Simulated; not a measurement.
# Ionisation of Ru: one atom, several choices of relativity

How much does the choice of relativity matter for taking an electron from Ru? Both Ru ([Kr] 4d7 5s1) and Ru⁺ ([Kr] 4d7) are run for each choice.

The numbers are computed with a radial shooting solver on a logarithmic mesh, Libxc functionals (Kohn-Sham, PBE, spin-unpolarised, spherical densities), except any that are marked as measured or tabulated.

**What was measured.**

NIST Atomic Spectra Database reports: ionisation energy of Ru 7.3605 eV.

The runs below are set against these values where they give the same quantity.

## 1. Starting point

| Property | Result |
| --- | --- |
| element | ruthenium (Z = 44) |
| charge | 0 |
| electrons | 44 |
| configuration | [Kr] 4d7 5s1 |
| ion | Ru⁺, [Kr] 4d7 |
| choices | non-relativistic; scalar-relativistic; Dirac, 2j+1 shares; Dirac, low j first; scalar-relativistic, finite nucleus; Dirac, 2j+1 shares, finite nucleus; Dirac, c × 1.5; Dirac, c × 5; Dirac, c × 100 |

In the logs a row gives level, spin channel, occupation and eigenvalue; Etot, Ekin, Encl (electron-nucleus), Eh (Hartree) and Exc are energies, all in hartree; err is the last residual, it the number of iterations.

## 2. non-relativistic: Ru

The run's settings:

```text
Z 44
configuration [Kr] 4d7 5s1
relativity non-relativistic
functional pbe,pbe
spin unpolarised
nucleus point
```

Standard output:

```text
1s      1   2.0000        -783.92326846
2s      1   2.0000        -110.64533531
2p      1   6.0000        -102.36735279
3s      1   2.0000         -19.40350629
3p      1   6.0000         -16.15601822
3d      1  10.0000         -10.18279779
4s      1   2.0000          -2.62744085
4p      1   6.0000          -1.66359119
4d      1   7.0000          -0.20304636
5s      1   1.0000          -0.14324203
Etot -4443.1674828752375
Ekin 4441.156573345395
Encl -10578.83723434254
Eh 1825.2510969503498
Exc -130.7379188284433
err 4.210739829468262e-10
it 14
```

5s is the highest filled level (-3.898 eV).

Radial moments (bohr):

```csv
level,occupation,energy (eV),<r>,outermost maximum (interpolated),90 % within,nodes
2p,6,-2785.6,0.1291,0.100,0.210,0
3s,2,-528.00,0.4148,0.373,0.611,2
3p,6,-439.63,0.4083,0.360,0.615,1
3d,10,-277.09,0.3836,0.301,0.609,0
4s,2,-71.496,1.048,0.940,1.53,3
4p,6,-45.269,1.141,0.993,1.69,2
4d,7,-5.525,1.677,1.20,2.76,1
5s,1,-3.898,3.539,2.85,5.40,4
```

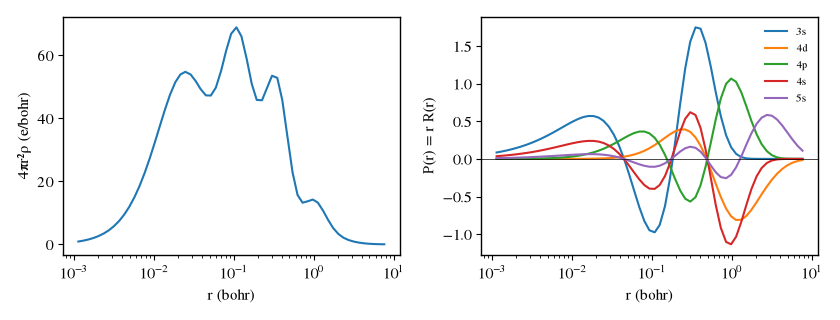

Left: shells in the radial density. Right: radial functions of the outer levels.

## 3. non-relativistic: Ru⁺

The run's settings:

```text
Z 44
configuration [Kr] 4d7
relativity non-relativistic
functional pbe,pbe
spin unpolarised
nucleus point
```

Standard output:

```text
1s      1   2.0000        -784.18915128
2s      1   2.0000        -110.90769735
2p      1   6.0000        -102.62993768
3s      1   2.0000         -19.66702178
3p      1   6.0000         -16.41951160
3d      1  10.0000         -10.44599429
4s      1   2.0000          -2.89426447
4p      1   6.0000          -1.93133667
4d      1   7.0000          -0.46756684
Etot -4442.916179231961
Ekin 4440.9198806741115
Encl -10566.976600314809
Eh 1813.7364197413926
Exc -130.5958793326564
err 9.370542846759828e-10
it 15
```

non-relativistic gives an ionisation energy of 6.838 eV.

## 4. scalar-relativistic: Ru

The run's settings:

```text
Z 44
configuration [Kr] 4d7 5s1
relativity scalar-relativistic
functional pbe,pbe
spin unpolarised
nucleus point
c 137.035999084
```

Standard output:

```text
1s      1   2.0000        -806.19228331
2s      1   2.0000        -115.91337759
2p      1   6.0000        -103.81142193
3s      1   2.0000         -20.41224802
3p      1   6.0000         -16.43517697
3d      1  10.0000         -10.03684493
4s      1   2.0000          -2.80659269
4p      1   6.0000          -1.70576331
4d      1   7.0000          -0.19118430
5s      1   1.0000          -0.15580714
Etot -4530.752637953489
Ekin 4685.262428309321
Encl -10929.68753157312
Eh 1847.0449156322088
Exc -133.3724503218995
err 2.0681146043657257e-09
it 14
```

Highest occupied level: 5s at -4.240 eV.

## 5. scalar-relativistic: Ru⁺

The run's settings:

```text
Z 44
configuration [Kr] 4d7
relativity scalar-relativistic
functional pbe,pbe
spin unpolarised
nucleus point
c 137.035999084
```

Standard output:

```text
1s      1   2.0000        -806.46378957
2s      1   2.0000        -116.18083535
2p      1   6.0000        -104.07911946
3s      1   2.0000         -20.68091470
3p      1   6.0000         -16.70382922
3d      1  10.0000         -10.30517048
4s      1   2.0000          -3.07860722
4p      1   6.0000          -1.97905600
4d      1   7.0000          -0.46095259
Etot -4530.484644512396
Ekin 4684.990592311158
Encl -10917.549604210042
Eh 1835.2985421568342
Exc -133.2241747703452
err 6.4648130108324226e-09
it 14
```

scalar-relativistic gives an ionisation energy of 7.292 eV.

## 6. Dirac, 2j+1 shares: Ru

The run's settings:

```text
Z 44
configuration [Kr] 4d7 5s1
relativity Dirac
functional pbe,pbe
spin unpolarised
j_filling average
nucleus point
c 137.035999084
```

Standard output:

```text
1s1/2   1   2.0000        -805.77100257
2s1/2   1   2.0000        -115.82671233
2p1/2   1   2.0000        -107.02236053
2p3/2   1   4.0000        -102.21095604
3s1/2   1   2.0000         -20.39830200
3p1/2   1   2.0000         -16.98320346
3p3/2   1   4.0000         -16.16686778
3d3/2   1   4.0000         -10.12405469
3d5/2   1   6.0000          -9.96501810
4s1/2   1   2.0000          -2.80509766
4p1/2   1   2.0000          -1.79019729
4p3/2   1   4.0000          -1.66603084
4d3/2   1   2.8000          -0.19837819
4d5/2   1   4.2000          -0.18655662
5s1/2   1   1.0000          -0.15582064
Etot -4531.539975853416
Ekin 4715.676417129858
Encl -10962.556393824942
Eh 1848.9883786767923
Exc -133.6483778351251
err 2.2183871887531385e-09
it 14
```

5s1/2 is the highest filled level (-4.240 eV).

## 7. Dirac, 2j+1 shares: Ru⁺

Settings, as their differences from step 6:

```diff
@@ -1,3 +1,3 @@
 Z 44
-configuration [Kr] 4d7 5s1
+configuration [Kr] 4d7
 relativity Dirac
```

Standard output:

```text
1s1/2   1   2.0000        -806.04267272
2s1/2   1   2.0000        -116.09416053
2p1/2   1   2.0000        -107.29011916
2p3/2   1   4.0000        -102.47862628
3s1/2   1   2.0000         -20.66691821
3p1/2   1   2.0000         -17.25179096
3p3/2   1   4.0000         -16.43547658
3d3/2   1   4.0000         -10.39231993
3d5/2   1   6.0000         -10.23329587
4s1/2   1   2.0000          -3.07705123
4p1/2   1   2.0000          -2.06319525
4p3/2   1   4.0000          -1.93937013
4d3/2   1   2.8000          -0.46830891
4d5/2   1   4.2000          -0.45610790
Etot -4531.271934827658
Ekin 4715.387458406427
Encl -10950.402963477241
Eh 1837.2435145065883
Exc -133.49994426343156
err 6.093240683345421e-09
it 14
```

Dirac, 2j+1 shares gives an ionisation energy of 7.294 eV.

## 8. Dirac, low j first: Ru

The run's settings:

```text
Z 44
configuration [Kr] 4d7 5s1
relativity Dirac
functional pbe,pbe
spin unpolarised
j_filling energy
nucleus point
c 137.035999084
```

Standard output:

```text
1s1/2   1   2.0000        -805.76634091
2s1/2   1   2.0000        -115.82229962
2p1/2   1   2.0000        -107.01784998
2p3/2   1   4.0000        -102.20646334
3s1/2   1   2.0000         -20.39438944
3p1/2   1   2.0000         -16.97928921
3p3/2   1   4.0000         -16.16295917
3d3/2   1   4.0000         -10.12014644
3d5/2   1   6.0000          -9.96111381
4s1/2   1   2.0000          -2.80230121
4p1/2   1   2.0000          -1.78760240
4p3/2   1   4.0000          -1.66350701
4d3/2   1   4.0000          -0.19670133
4d5/2   1   3.0000          -0.18491373
5s1/2   1   1.0000          -0.15544519
Etot -4531.554141381032
Ekin 4715.718048690833
Encl -10962.757396370467
Eh 1849.1383044921063
Exc -133.6530981935037
err 2.1832793089738903e-09
it 14
```

The top filled level is 5s1/2, -4.230 eV.

## 9. Dirac, low j first: Ru⁺

Settings, as their differences from step 8:

```diff
@@ -1,3 +1,3 @@
 Z 44
-configuration [Kr] 4d7 5s1
+configuration [Kr] 4d7
 relativity Dirac
```

Standard output:

```text
1s1/2   1   2.0000        -806.03793550
2s1/2   1   2.0000        -116.08969709
2p1/2   1   2.0000        -107.28555360
2p3/2   1   4.0000        -102.47407945
3s1/2   1   2.0000         -20.66296145
3p1/2   1   2.0000         -17.24783266
3p3/2   1   4.0000         -16.43152383
3d3/2   1   4.0000         -10.38836947
3d5/2   1   6.0000         -10.22934938
4s1/2   1   2.0000          -3.07421517
4p1/2   1   2.0000          -2.06055846
4p3/2   1   4.0000          -1.93680346
4d3/2   1   4.0000          -0.46653105
4d5/2   1   3.0000          -0.45435954
Etot -4531.286558348478
Ekin 4715.43052426933
Encl -10950.60780818468
Eh 1837.3955497089323
Exc -133.50482414205896
err 6.123878218385451e-09
it 14
```

Δ-SCF with Dirac, low j first: 7.281 eV.

## 10. scalar-relativistic, finite nucleus: Ru

The run's settings:

```text
Z 44
configuration [Kr] 4d7 5s1
relativity scalar-relativistic
functional pbe,pbe
spin unpolarised
nucleus finite rms 4.4809 fm
c 137.035999084
```

Standard output:

```text
1s      1   2.0000        -806.16050858
2s      1   2.0000        -115.90991141
2p      1   6.0000        -103.81165276
3s      1   2.0000         -20.41162785
3p      1   6.0000         -16.43522937
3d      1  10.0000         -10.03688707
4s      1   2.0000          -2.80648393
4p      1   6.0000          -1.70577259
4d      1   7.0000          -0.19118872
5s      1   1.0000          -0.15580040
Etot -4530.677630585644
Ekin 4684.9837605388475
Encl -10929.329635040536
Eh 1847.0393373259687
Exc -133.37109340992345
err 4.0736549760162834e-09
it 15
```

The top filled level is 5s, -4.240 eV.

## 11. scalar-relativistic, finite nucleus: Ru⁺

Settings, as their differences from step 10:

```diff
@@ -1,3 +1,3 @@
 Z 44
-configuration [Kr] 4d7 5s1
+configuration [Kr] 4d7
 relativity scalar-relativistic
```

Standard output:

```text
1s      1   2.0000        -806.43201114
2s      1   2.0000        -116.17736577
2p      1   6.0000        -104.07934690
3s      1   2.0000         -20.68029110
3p      1   6.0000         -16.70387817
3d      1  10.0000         -10.30520919
4s      1   2.0000          -3.07849503
4p      1   6.0000          -1.97906156
4d      1   7.0000          -0.46095360
Etot -4530.409646230036
Ekin 4684.711957841013
Encl -10917.191899462003
Eh 1835.293117092372
Exc -133.22282170141807
err 1.7088720003021192e-09
it 15
```

Δ-SCF with scalar-relativistic, finite nucleus: 7.292 eV.

## 12. Dirac, 2j+1 shares, finite nucleus: Ru

The run's settings:

```text
Z 44
configuration [Kr] 4d7 5s1
relativity Dirac
functional pbe,pbe
spin unpolarised
j_filling average
nucleus finite rms 4.4809 fm
c 137.035999084
```

Standard output:

```text
1s1/2   1   2.0000        -805.73929313
2s1/2   1   2.0000        -115.82325642
2p1/2   1   2.0000        -107.02254468
2p3/2   1   4.0000        -102.21118832
3s1/2   1   2.0000         -20.39768386
3p1/2   1   2.0000         -16.98324676
3p3/2   1   4.0000         -16.16692042
3d3/2   1   4.0000         -10.12409803
3d5/2   1   6.0000          -9.96506065
4s1/2   1   2.0000          -2.80498922
4p1/2   1   2.0000          -1.79020520
4p3/2   1   4.0000          -1.66604008
4d3/2   1   2.8000          -0.19838270
4d5/2   1   4.2000          -0.18656101
5s1/2   1   1.0000          -0.15581390
Etot -4531.464811476043
Ekin 4715.358872888837
Encl -10962.15933362757
Eh 1848.9825713597447
Exc -133.64692209705538
err 3.0340757265571595e-09
it 14
```

5s1/2 is the highest filled level (-4.240 eV).

## 13. Dirac, 2j+1 shares, finite nucleus: Ru⁺

Settings, as their differences from step 12:

```diff
@@ -1,3 +1,3 @@
 Z 44
-configuration [Kr] 4d7 5s1
+configuration [Kr] 4d7
 relativity Dirac
```

Standard output:

```text
1s1/2   1   2.0000        -806.01095956
2s1/2   1   2.0000        -116.09070122
2p1/2   1   2.0000        -107.29029993
2p3/2   1   4.0000        -102.47885517
3s1/2   1   2.0000         -20.66629665
3p1/2   1   2.0000         -17.25183083
3p3/2   1   4.0000         -16.43552580
3d3/2   1   4.0000         -10.39235986
3d5/2   1   6.0000         -10.23333502
4s1/2   1   2.0000          -3.07693937
4p1/2   1   2.0000          -2.06319947
4p3/2   1   4.0000          -1.93937566
4d3/2   1   2.8000          -0.46831000
4d5/2   1   4.2000          -0.45610890
Etot -4531.196779546078
Ekin 4715.069954674824
Encl -10950.006101664832
Eh 1837.2378598347168
Exc -133.49849239078557
err 6.139167129046478e-09
it 14
```

Δ-SCF with Dirac, 2j+1 shares, finite nucleus: 7.294 eV.

## 14. Dirac, c × 1.5: Ru

The run's settings:

```text
Z 44
configuration [Kr] 4d7 5s1
relativity Dirac
functional pbe,pbe
spin unpolarised
j_filling average
nucleus point
c 205.554
```

Standard output:

```text
1s1/2   1   2.0000        -793.34672113
2s1/2   1   2.0000        -112.87118006
2p1/2   1   2.0000        -104.36914075
2p3/2   1   4.0000        -102.30490637
3s1/2   1   2.0000         -19.83036200
3p1/2   1   2.0000         -16.51104052
3p3/2   1   4.0000         -16.16218511
3d3/2   1   4.0000         -10.15789025
3d5/2   1   6.0000         -10.08700383
4s1/2   1   2.0000          -2.70353757
4p1/2   1   2.0000          -1.71776418
4p3/2   1   4.0000          -1.66478415
4d3/2   1   2.8000          -0.20095840
4d5/2   1   4.2000          -0.19563385
5s1/2   1   1.0000          -0.14849965
Etot -4481.327203430643
Ekin 4557.358243097626
Encl -10742.254590298293
Eh 1835.555611523318
Exc -131.98646775329314
err 1.346995395282007e-09
it 14
```

5s1/2 is the highest filled level (-4.041 eV).

## 15. Dirac, c × 1.5: Ru⁺

Settings, as their differences from step 14:

```diff
@@ -1,3 +1,3 @@
 Z 44
-configuration [Kr] 4d7 5s1
+configuration [Kr] 4d7
 relativity Dirac
```

Standard output:

```text
1s1/2   1   2.0000        -793.61511844
2s1/2   1   2.0000        -113.13576221
2p1/2   1   2.0000        -104.63398166
2p3/2   1   4.0000        -102.56971341
3s1/2   1   2.0000         -20.09610818
3p1/2   1   2.0000         -16.77676178
3p3/2   1   4.0000         -16.42791497
3d3/2   1   4.0000         -10.42330347
3d5/2   1   6.0000         -10.35242239
4s1/2   1   2.0000          -2.97261156
4p1/2   1   2.0000          -1.98781547
4p3/2   1   4.0000          -1.93497403
4d3/2   1   2.8000          -0.46784924
4d5/2   1   4.2000          -0.46236495
Etot -4481.068830714485
Ekin 4557.100251780641
Encl -10730.267662760032
Eh 1823.9402782994662
Exc -131.84169803455893
err 6.704589094407545e-09
it 14
```

Δ-SCF with Dirac, c × 1.5: 7.031 eV.

## 16. Dirac, c × 5: Ru

The run's settings:

```text
Z 44
configuration [Kr] 4d7 5s1
relativity Dirac
functional pbe,pbe
spin unpolarised
j_filling average
nucleus point
c 685.18
```

Standard output:

```text
1s1/2   1   2.0000        -784.75375192
2s1/2   1   2.0000        -110.84094289
2p1/2   1   2.0000        -102.54339270
2p3/2   1   4.0000        -102.36216794
3s1/2   1   2.0000         -19.44098746
3p1/2   1   2.0000         -16.18719652
3p3/2   1   4.0000         -16.15665536
3d3/2   1   4.0000         -10.18063054
3d5/2   1   6.0000         -10.17423911
4s1/2   1   2.0000          -2.63411387
4p1/2   1   2.0000          -1.66833790
4p3/2   1   4.0000          -1.66370493
4d3/2   1   2.8000          -0.20285752
4d5/2   1   4.2000          -0.20237386
5s1/2   1   1.0000          -0.14369521
Etot -4446.533235476769
Ekin 4451.267211560025
Encl -10593.11630909919
Eh 1826.1634223219635
Exc -130.84756025956676
err 3.496923967860874e-10
it 14
```

Highest occupied level: 5s1/2 at -3.910 eV.

## 17. Dirac, c × 5: Ru⁺

Settings, as their differences from step 16:

```diff
@@ -1,3 +1,3 @@
 Z 44
-configuration [Kr] 4d7 5s1
+configuration [Kr] 4d7
 relativity Dirac
```

Standard output:

```text
1s1/2   1   2.0000        -785.01985745
2s1/2   1   2.0000        -111.10350220
2p1/2   1   2.0000        -102.80617791
2p3/2   1   4.0000        -102.62495041
3s1/2   1   2.0000         -19.70470139
3p1/2   1   2.0000         -16.45088811
3p3/2   1   4.0000         -16.42034767
3d3/2   1   4.0000         -10.44402425
3d5/2   1   6.0000         -10.43763328
4s1/2   1   2.0000          -2.90113813
4p1/2   1   2.0000          -1.93628905
4p3/2   1   4.0000          -1.93166773
4d3/2   1   2.8000          -0.46758910
4d5/2   1   4.2000          -0.46709161
Etot -4446.281318018358
Ekin 4451.028715196084
Encl -10581.244542492568
Eh 1814.639791225292
Exc -130.7052819471664
err 8.672532675734676e-09
it 14
```

Δ-SCF with Dirac, c × 5: 6.855 eV.

## 18. Dirac, c × 100: Ru

The run's settings:

```text
Z 44
configuration [Kr] 4d7 5s1
relativity Dirac
functional pbe,pbe
spin unpolarised
j_filling average
nucleus point
c 13703.59991
```

Standard output:

```text
1s1/2   1   2.0000        -783.92534045
2s1/2   1   2.0000        -110.64582320
2p1/2   1   2.0000        -102.36779190
2p3/2   1   4.0000        -102.36733993
3s1/2   1   2.0000         -19.40359976
3p1/2   1   2.0000         -16.15609598
3p3/2   1   4.0000         -16.15601983
3d3/2   1   4.0000         -10.18279239
3d5/2   1   6.0000         -10.18277641
4s1/2   1   2.0000          -2.62745749
4p1/2   1   2.0000          -1.66360303
4p3/2   1   4.0000          -1.66359148
4d3/2   1   2.8000          -0.20304588
4d5/2   1   4.2000          -0.20304467
5s1/2   1   1.0000          -0.14324316
Etot -4443.175880814726
Ekin 4441.181767640952
Encl -10578.872830323267
Eh 1825.253374149462
Exc -130.73819228187187
err 4.2098995465857424e-10
it 14
```

5s1/2 is the highest filled level (-3.898 eV).

## 19. Dirac, c × 100: Ru⁺

Settings, as their differences from step 18:

```diff
@@ -1,3 +1,3 @@
 Z 44
-configuration [Kr] 4d7 5s1
+configuration [Kr] 4d7
 relativity Dirac
```

Standard output:

```text
1s1/2   1   2.0000        -784.19122382
2s1/2   1   2.0000        -110.90818574
2p1/2   1   2.0000        -102.63037729
2p3/2   1   4.0000        -102.62992531
3s1/2   1   2.0000         -19.66711575
3p1/2   1   2.0000         -16.41958985
3p3/2   1   4.0000         -16.41951371
3d3/2   1   4.0000         -10.44598938
3d5/2   1   6.0000         -10.44597340
4s1/2   1   2.0000          -2.89428161
4p1/2   1   2.0000          -1.93134902
4p3/2   1   4.0000          -1.93133749
4d3/2   1   2.8000          -0.46756690
4d5/2   1   4.2000          -0.46756565
Etot -4442.924575642239
Ekin 4440.945070487143
Encl -10567.012168520232
Eh 1813.7386745815593
Exc -130.59615219070895
err 9.370192940961033e-10
it 15
```

Dirac, c × 100 gives an ionisation energy of 6.838 eV.

## 20. What came out

| relativity | E(Ru) (hartree) | Δ-SCF (eV) | −ε(HOMO) (eV) | <r> HOMO (bohr) | error (eV) |
| --- | --- | --- | --- | --- | --- |
| non-relativistic | -4443.16748 | 6.838 | 3.898 | 3.539 | -0.52 |
| scalar-relativistic | -4530.75264 | 7.292 | 4.240 | 3.389 | -0.07 |
| Dirac, 2j+1 shares | -4531.53998 | 7.294 | 4.240 | 3.390 | -0.07 |
| Dirac, low j first | -4531.55414 | 7.281 | 4.230 | 3.393 | -0.08 |
| scalar-relativistic, finite nucleus | -4530.67763 | 7.292 | 4.240 | 3.389 | -0.07 |
| Dirac, 2j+1 shares, finite nucleus | -4531.46481 | 7.294 | 4.240 | 3.390 | -0.07 |
| Dirac, c × 1.5 | -4481.32720 | 7.031 | 4.041 | 3.473 | -0.33 |
| Dirac, c × 5 | -4446.53324 | 6.855 | 3.910 | 3.533 | -0.51 |
| Dirac, c × 100 | -4443.17588 | 6.838 | 3.898 | 3.539 | -0.52 |

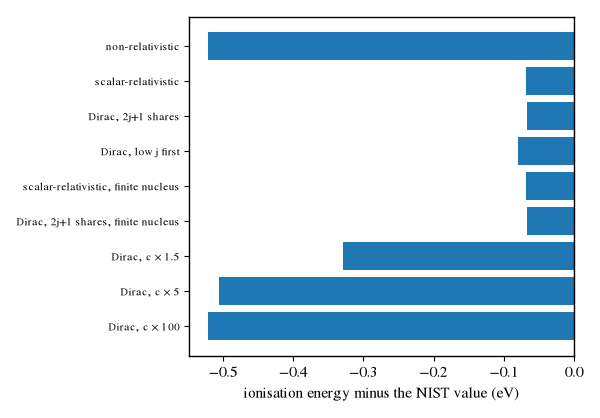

Each choice against the tabulated value.

What this shows: The NIST Atomic Spectra Database lists 7.361 eV (measured). Nearest is Dirac, 2j+1 shares (-0.07 eV off), farthest non-relativistic (-0.52 eV). Runs with a scaled speed of light are not ranked. The ionisation energies span 0.46 eV, the total energies of Ru 2405 eV (scaled speeds of light included): most of the change in the total cancels in the difference. From the non-relativistic level to Dirac, 2j+1 shares, finite nucleus the 1s level goes from -21332 to -21925 eV and the ionisation energy moves by +0.46 eV. Levels marked c × scale the speed of light and are no model of nature. Spin polarisation and multiplet splitting of open shells are left out at every level.

Timing: 18 timed runs behind this took 0.1 to 0.16 s of wall time each (median 0.14 s), on one thread (processor not recorded).
